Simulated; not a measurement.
# BN (P1): all-electron equation of state from a Python script

The task is an all-electron equation of state, for BN (P1).

Computed with an electronic-structure code through its Python package. Level of theory: DFT LDA, all-electron LAPW.

### 1 The system

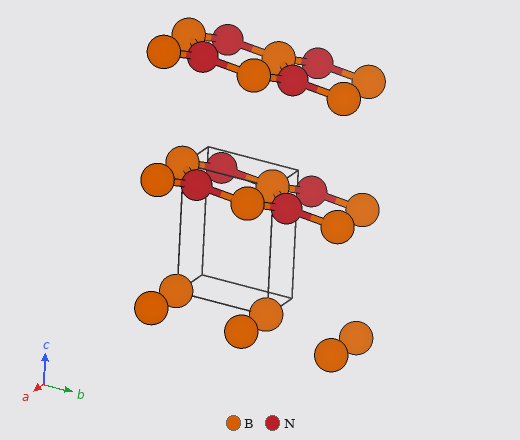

The starting structure, viewed slightly off an axis; boron orange, nitrogen red. 2×2×2 cells are drawn. Atoms on cell faces are repeated.

The script holds or builds the structure itself.

### 2 The script

Input file bn.py:

```python
import warnings

import dft as az
from ase.eos import EquationOfState
from ase.units import GPa
import numpy as np

vectors0 = np.array([
    [2.508041, 0.0, 0.0],
    [-1.246711, 2.176231, 0.0],
    [-0.630665, -1.088116, 3.02254],
])
sites = [
    ("B", (0.979643, 0.983499, 0.001806)),
    ("N", (0.668506, 0.332385, 0.984999)),
]


def build(cell):
    crystal = az.Crystal(lattice=az.Lattice.of(cell))
    for symbol, position in sites:
        crystal = crystal.atom(symbol, position)
    return crystal


def main() -> None:
    warnings.simplefilter("ignore", az.DeckWarning)

    volumes, energies = [], []
    for scale in np.linspace(0.94, 1.06, 5):
        cell = vectors0 * scale ** (1 / 3)
        base = (
            build(cell).calculation()
            .functional("lda")
            .occupations("fixed")
            .kpoints(10, 10, 6)
            .pseudopotentials("all_electron", lapw=True, basis_error=0.001)
        )
        data = base.run().report
        volumes.append(abs(np.linalg.det(cell)) / len(sites))
        energies.append(data["free_energy_ev"] / len(sites))
        print(f"{scale:.3f} {volumes[-1]:9.4f} A^3/atom {energies[-1]:16.5f} eV/atom  (estimated basis error {1000 * data['lapw_basis_errors']['total_ev_per_atom']:.2f} meV/atom)")
    v0, e0, bulk = EquationOfState(volumes, energies, eos="birchmurnaghan").fit()
    print(f"V0 = {v0:.4f} A^3/atom, B0 = {bulk / GPa:.1f} GPa")


if __name__ == "__main__":
    main()
```

### 3 The run

Launch:

```console
> python bn.py
```

Log:

```text
0.940    7.7537 A^3/atom      -1076.33198 eV/atom  (estimated basis error 0.59 meV/atom)
0.970    8.0012 A^3/atom      -1076.34637 eV/atom  (estimated basis error 0.59 meV/atom)
1.000    8.2486 A^3/atom      -1076.34683 eV/atom  (estimated basis error 0.59 meV/atom)
1.030    8.4961 A^3/atom      -1076.33515 eV/atom  (estimated basis error 0.59 meV/atom)
1.060    8.7435 A^3/atom      -1076.31292 eV/atom  (estimated basis error 0.58 meV/atom)
V0 = 8.1322 A^3/atom, B0 = 275.1 GPa
```

It took 2.5 min on 1 thread of Intel Xeon at 2.60GHz (Ice Lake), shared host; peak memory 0.62 GiB.

### 4 The engine's runs

From the records of these 5 runs:

```
run  volume (Å³/atom)  energy from run 3 (meV/atom)  gap on the mesh (eV)  SCF cycles  CPU time (s)
  1             7.754                         14.85                  2.60           7            30
  2             8.001                          0.46                  2.63           7            30
  3             8.249                          0.00                  2.65           7            30
  4             8.496                         11.68                  2.66           7            29
  5             8.744                         33.91                  2.68           7            30
```

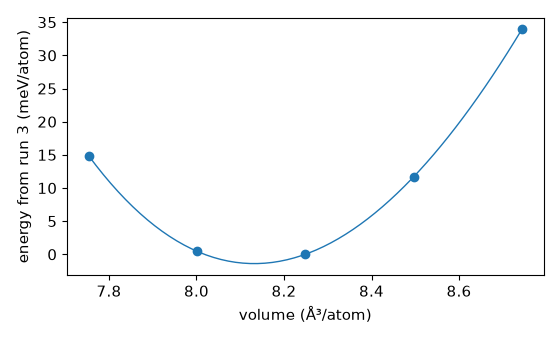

Energy against volume; the line is a third-order Birch-Murnaghan fit.

### 5 What came out

| quantity | value |
| --- | --- |
| runs compared | 5 |
| range of energy | 33.91 meV/atom |
| lowest point, volume (Å³/atom) | 8.249 |
| equilibrium volume (fit) | 8.13 Å³/atom |
| bulk modulus (fit) | 275 GPa |

A third-order Birch-Murnaghan fit through the 5 points has its minimum at 8.13 Å³ an atom, 1.4 % below the typed cell, with a bulk modulus of 275 GPa and dB/dP = 3.6. From that minimum the energy rises by 16.3 meV an atom on the compressed side and 35.3 meV on the expanded side. What to keep in mind:
- All-electron totals depend on functional, relativistic treatment and basis; only differences at equal settings carry meaning.
- Shape and fractional positions are held along the curve, so the bulk modulus is an upper value where they are free to relax, by a factor of two or more in layered or hydrogen-bonded cells.
- The structure comes from a database of computed cells and needn't be a stable or known phase.
